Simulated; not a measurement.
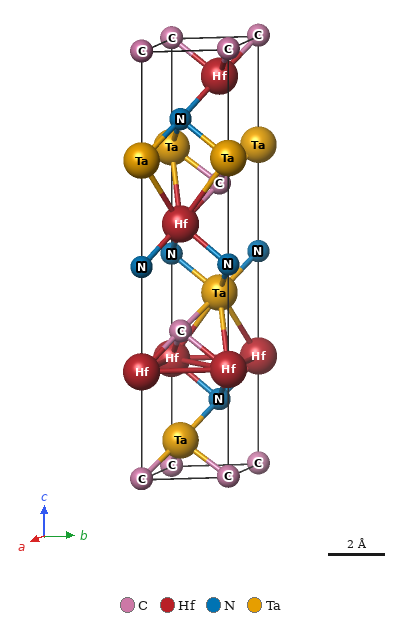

**Figure 1.** The structure as given in the input (ball-and-stick view of the cell 3 times as large as that of the calculation, set on its symmetry axes, seen slightly off an axis). An atom can appear more than once, as a periodic image.

**Single-point calculation of HfTaCN**

System: HfTaCN (R3m, 4 atoms in the cell).
Method: DFT PBEsol, scalar-relativistic, plane waves, PAW, no spin polarisation.

The structure derives from a Materials Project entry. It belongs to a series of runs on one base structure; here: no spin polarisation.

### The input
```yaml
crystal:
  lattice:
    - [1.597388208, 0.9222525119, 5.235841258]
    - [-1.597388208, 0.9222525119, 5.235841258]
    - [0.0, -1.8445050238, 5.235841258]
  atoms:
    - { symbol: C, position: [0.997292602, 0.997292602, 0.997292602] }
    - { symbol: Hf, position: [0.7473201763, 0.7473201763, 0.7473201763] }
    - { symbol: "N", position: [0.5021369916, 0.5021369916, 0.5021369916] }
    - { symbol: Ta, position: [0.2532502301, 0.2532502301, 0.2532502301] }
basis:
  ecutwfc: 420
  ecutrho_ratio: 4
kpoints:
  mp_grid: { grid: [12, 12, 12] }
hamiltonian:
  xc: pbesol
scf:
  occupations: { method: gaussian, width: 0.05 }
output:
  forces: true
  stress: true
  eigenvalues: true
```

Launched with:
```bash
dft run input.yaml --threads 4 --pin off --max-ram 9216MiB --backend cpu --events-out ev --progress --plain --runs-dir out
```

### What the program printed
```
basis.fft_grid_basis auto: the FFT boxes are laid along the combinations [[1, 0, -1], [0, 1, -1], [0, 0, 1]] of the cell's own vectors, 3.195, 3.195 and 5.551 Å long. The dense box has 24×24×40 points. Along the cell's own vectors, as sized, it would have 40×40×40, 2.78 times as many. Of the 6 symmetry operations that the crystal satisfies within crystal.symmetry.tolerance (time reversal apart; of a slab, those that keep its plane) the dense box along the cell's own vectors carries 6, and the one as laid loses 4 of those. basis.fft_grid_basis: typed keeps the cell's own vectors: state it where this run's energies or levels are differenced outside the engine with another run's, or held beside a run that keeps those vectors.
Engine: dft, x86_64-unknown-linux-gnu
Pseudopotentials: kind: paw
Pseudopotential: C, paw, valence charge 4, recommended cutoff 420 eV (normal), C.paw
Pseudopotential: Hf, paw, valence charge 26, recommended cutoff 420 eV (normal), Hf.paw
Pseudopotential: N, paw, valence charge 5, recommended cutoff 420 eV (normal), N.paw
Pseudopotential: Ta, paw, valence charge 13, recommended cutoff 420 eV (normal), Ta.paw
Functional definition: PBEsol
  exchange = pbesol_x
  correlation = pbesol_c
Crystal: 4 atoms, lattice volume = 46.280 Å³
Basis set: ecut = 420 eV, 923 PW (Γ), FFT grids on a1−a3, a2−a3, a3, exchange–correlation on 48×48×80 points (8 copies of the dense FFT grid, shifted against one another)
Bands: 29, of which v1, the nominal top of the filled ones, is band 24 counted from 1 (23 counted from 0)
Symmetry: 6 space group operations
Space group: R3m (ITA 160), of the structure as read, at distance tolerance 3.6e-5 Å
k-points: 189 of 1728 (time reversal used)
Non-local potential: C, projectors of the file, l = 0: 2, l = 1: 2, l = 2: 1
Non-local potential: Hf, projectors of the file, l = 0: 3, l = 1: 2, l = 2: 2, l = 3: 3
Non-local potential: N, projectors of the file, l = 0: 2, l = 1: 2, l = 2: 1
Non-local potential: Ta, projectors of the file, l = 0: 3, l = 1: 2, l = 2: 2, l = 3: 1
PAW form: soft (Blöchl's): semilocal exchange-correlation on the pseudo side does not see the compensation charge
PAW frozen core: C, regenerated for the run's functional, and the local potential with it (the file was generated under x = pbe(κ = 0.804, μ = 0.2195149727645171), c = pbe(β = 0.06672455060314922))
PAW frozen core: Hf, regenerated for the run's functional, and the local potential with it (the file was generated under x = pbe(κ = 0.804, μ = 0.2195149727645171), c = pbe(β = 0.06672455060314922))
PAW frozen core: N, regenerated for the run's functional, and the local potential with it (the file was generated under x = pbe(κ = 0.804, μ = 0.2195149727645171), c = pbe(β = 0.06672455060314922))
PAW frozen core: Ta, regenerated for the run's functional, and the local potential with it (the file was generated under x = pbe(κ = 0.804, μ = 0.2195149727645171), c = pbe(β = 0.06672455060314922))
PAW one-centre angular grid: C, 110 points (default); XC on 64 Gauss nodes
PAW one-centre angular grid: Hf, 590 points (default); XC on 64 Gauss nodes
PAW one-centre angular grid: N, 110 points (default); XC on 64 Gauss nodes
PAW one-centre angular grid: Ta, 590 points (default); XC on 64 Gauss nodes
Initial density: superposition of atomic densities (neutral atoms: chi_scale 0, normalization atom), corrected by the library's trained network
Initial wavefunctions: pseudopotential atomic-orbital guess
Functional: x = pbesol(κ = 0.804, μ = 0.12345679012345678), c = pbesol(β = 0.046)
SCF iter   1: F=—  HF=-26034.551606 eV  |F-HF|=—  |Δ(HF+E_count)|=         —  Δρ=1.28e-2  dr2=1.08e-1  ethr=1.77e-3  ⟨swp⟩=5.8  Hψ=23580  notcnv=0
preconditioner: auto → Kerker (q_TF=auto, 2.745 Å⁻¹)  [metal: Δε(μ)=0.013 eV  Ē_g=18.203 eV  σ=0.050 eV  W_gap=0.14  n_scr=16 (ndim 8)  ℏωp=36.2 eV  f_vac=0.000  D(μ)=1.54/eV (n_scr^D=16)]
SCF iter   2: F=—  HF=-26034.531068 eV  |F-HF|=—  |Δ(HF+E_count)|=   2.05e-2  Δρ=2.92e-3  dr2=1.02e-2  ethr=2.26e-4  ⟨swp⟩=2.0  Hψ=8061  notcnv=0  defer=148
SCF iter   3: F=—  HF=-26034.529435 eV  |F-HF|=—  |Δ(HF+E_count)|=   1.63e-3  Δρ=1.70e-3  dr2=4.51e-3  ethr=2.13e-5  ⟨swp⟩=1.2  Hψ=5363  notcnv=0  defer=148
SCF iter   4: F=—  HF=-26034.528217 eV  |F-HF|=—  |Δ(HF+E_count)|=   1.22e-3  Δρ=4.77e-4  dr2=2.33e-4  ethr=9.39e-6  ⟨swp⟩=2.0  Hψ=6942  notcnv=0  defer=148
SCF iter   5: F=—  HF=-26034.528155 eV  |F-HF|=—  |Δ(HF+E_count)|=   6.17e-5  Δρ=2.58e-4  dr2=3.48e-5  ethr=4.86e-7  ⟨swp⟩=2.0  Hψ=8939  notcnv=0  defer=148
SCF iter   6: F=—  HF=-26034.528128 eV  |F-HF|=—  |Δ(HF+E_count)|=   2.73e-5  Δρ=1.26e-4  dr2=5.10e-6  ethr=7.24e-8  ⟨swp⟩=2.0  Hψ=9697  notcnv=0  defer=148
SCF iter   7: F=—  HF=-26034.528127 eV  |F-HF|=—  |Δ(HF+E_count)|=   4.19e-7  Δρ=2.26e-5  dr2=2.40e-7  ethr=1.06e-8  ⟨swp⟩=2.0  Hψ=8701  notcnv=0  defer=148
SCF iter   8: F=-26034.528127 eV  HF=-26034.528127 eV  |F-HF|=9.47e-9  |Δ(HF+E_count)|=   1.10e-8  Δρ=6.25e-6  dr2=1.79e-8  ethr=2.08e-10  ⟨swp⟩=8.3  Hψ=23484  notcnv=0
SCF 1 converged in 8 iterations: F = -26034.528127 eV  dr2 = 1.79e-8
  greatest PAW one-centre occupation: 1.000 electrons in one spin orbital (limit 2), on the Ta atom at site 3 (counted from 0), in its partial waves of l = 0
SCF converged after 8 iterations
Free energy (F): -26034.528127 eV
Harris-Foulkes:  -26034.528127 eV  (|F-HF|=9.47e-9)
Internal energy: -26034.526100 eV  (E = F + TS)
E sigma→0 (E₀):  -26034.527114 eV
Entropy (-TS):   -0.002027 eV (-0.507 meV/atom)
Fermi energy:    21.093706 eV
--- Per-component energies (eV) ---
  E_band       = 63.578453
  E_kinetic    = 1010.306039
  E_local      = -6071.328566  (includes V_loc(G=0)·N_el)
  E_nonlocal   = -1149.287457
  E_hartree    = 2801.551812
  E_xc         = -624.147966
  E_vxc        = -608.223786  (∫ρ·V_xc dr)
  E_paw        = -15297.199282  (= ΣΔE_a)
  E_vpaw       = 1279.004011  (= ΣTr[D̂ρ^β])
  E_aug_tail   = 0.000213  (compensation charges beyond the density's cutoff)
  E_ewald      = -6705.934830
  E_core_change = 1.513937  (= ΣΔE_core)
  E_smearing   = -0.002027  (= −TS)
  E_closure    = 0.000000  (closes the sum)
  Σ components = -26034.528127   (vs F -26034.528127, Δ=0.00e0)
--- Forces (eV/Å), atoms counted from 1 ---
  atom   1  C      0.00000000     0.00000000     0.00529523
  atom   2  Hf    -0.00000000    -0.00000000    -0.00171084
  atom   3  N     -0.00000000    -0.00000000     0.00616979
  atom   4  Ta     0.00000000     0.00000000    -0.00987327
  max |Σ_I F_I| component: 1.19e-4 eV/Å
--- Stress (GPa, compression-positive) ---
       -8.230013       0.000000      -0.000000
        0.000000      -8.230013      -0.000000
       -0.000000      -0.000000      -8.257825
  P = ⅓ Tr σ = -8.2393 GPa (-82.393 kbar)
--- Band table (eV; the first three rows and the last of 189) ---
  k-point 0: bands = ["-47.7640", "-41.1477", "-14.3866", "-14.1138", "-14.1138", "-10.0385", "-9.6066", "-9.6066", "4.5597", "8.6973", "8.9164", "8.9164", "8.9178", "8.9543", "8.9543", "9.0042", "9.6986", "12.5906", "15.4661", "15.4661", "19.3313", "19.4866", "19.4866", "20.3311", "20.3311", "20.4084", "22.5126", "22.5126", "24.3251"]
  k-point 1: bands = ["-47.7623", "-41.1450", "-14.3790", "-14.1471", "-14.1212", "-10.0320", "-9.6559", "-9.6172", "4.6636", "8.7005", "8.9161", "8.9188", "8.9204", "8.9511", "8.9536", "8.9993", "9.6304", "12.7939", "15.5419", "15.5530", "18.4668", "18.9153", "19.0087", "20.2754", "20.8646", "20.9197", "22.7464", "23.1909", "23.8585"]
  k-point 2: bands = ["-47.7576", "-41.1377", "-14.3583", "-14.2371", "-14.1415", "-10.0142", "-9.7882", "-9.6460", "4.9304", "8.7194", "8.9175", "8.9253", "8.9277", "8.9432", "8.9518", "8.9866", "9.5144", "13.3069", "15.6928", "15.7361", "17.0187", "18.1367", "18.3778", "20.1137", "21.6768", "21.7478", "23.1332", "23.3562", "24.0974"]
  k-point 188: bands = ["-47.7640", "-41.1479", "-14.3640", "-14.1136", "-14.1136", "-10.0897", "-9.6073", "-9.6073", "5.0001", "8.3420", "8.9126", "8.9126", "8.9159", "8.9236", "8.9527", "8.9527", "9.0042", "15.3624", "15.7501", "16.2593", "16.2593", "17.4219", "17.4219", "21.3320", "21.3320", "21.5456", "22.0405", "22.9025", "22.9025"]
```

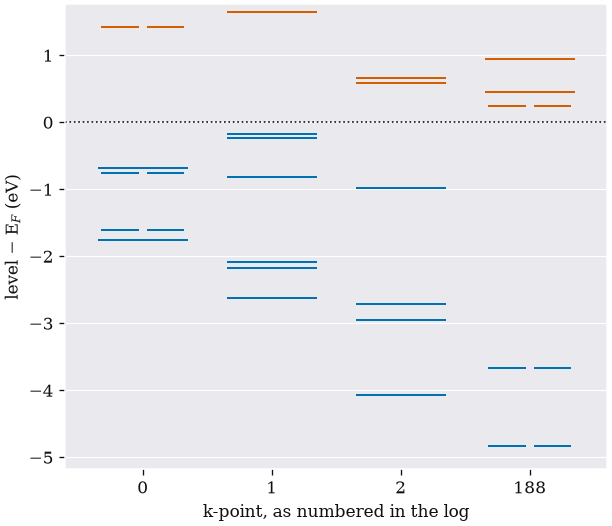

**Figure 2.** Kohn–Sham levels near the Fermi level (dotted) at the few k-points that the log prints; levels within 0.02 eV of each other stand side by side. The system is metallic on the full mesh.

### Key numbers

- outcome: converged
- space group (tolerance 0.01 Å): R3m (160)
- electrons treated: 48
- free energy: −26034.5281 eV
- Fermi energy: 21.094 eV
- gap on the k-point mesh: none (metallic)
- pressure: −8.24 GPa
- largest force (length of the vector): 0.010 eV/Å
- hardware: 4 threads of Intel Xeon (Sapphire Rapids), 32 GiB of memory available, shared host
- wall time: 4.5 s (CPU time 17 s)
- peak memory: 0.56 GiB

### Remarks

Spin–orbit coupling is left out, which matters for Hf and Ta. The cell is under a tension of 8.2 GPa at this level, so it is not at its equilibrium volume.
